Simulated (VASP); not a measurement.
# SrFe₂As₂ seen along its three axes

SrFe₂As₂, tetragonal, space group I4/mmm (No. 139), with a = 3.936 Å and c = 11.203 Å. This is the relaxed structure, by PBEsol in VASP.

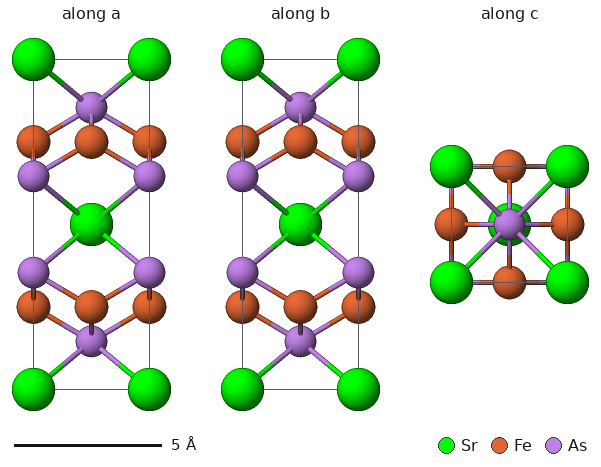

Down c the outline of the cell is a square, 3.94 Å on a side. The other two views show the cell's height c = 11.20 Å.

Atoms that lie behind one another merge in such a view: the 27 balls drawn show at 17 places down a, 17 places down b and 9 places down c.

Run time: 11 min on 8 MPI ranks of Intel Xeon 6975P-C (Granite Rapids), shared host (VASP, cell relaxation, PBEsol, spin-polarised, SrFe2As2, 5 atoms, k-mesh 8×8×8, cutoff 450 eV).
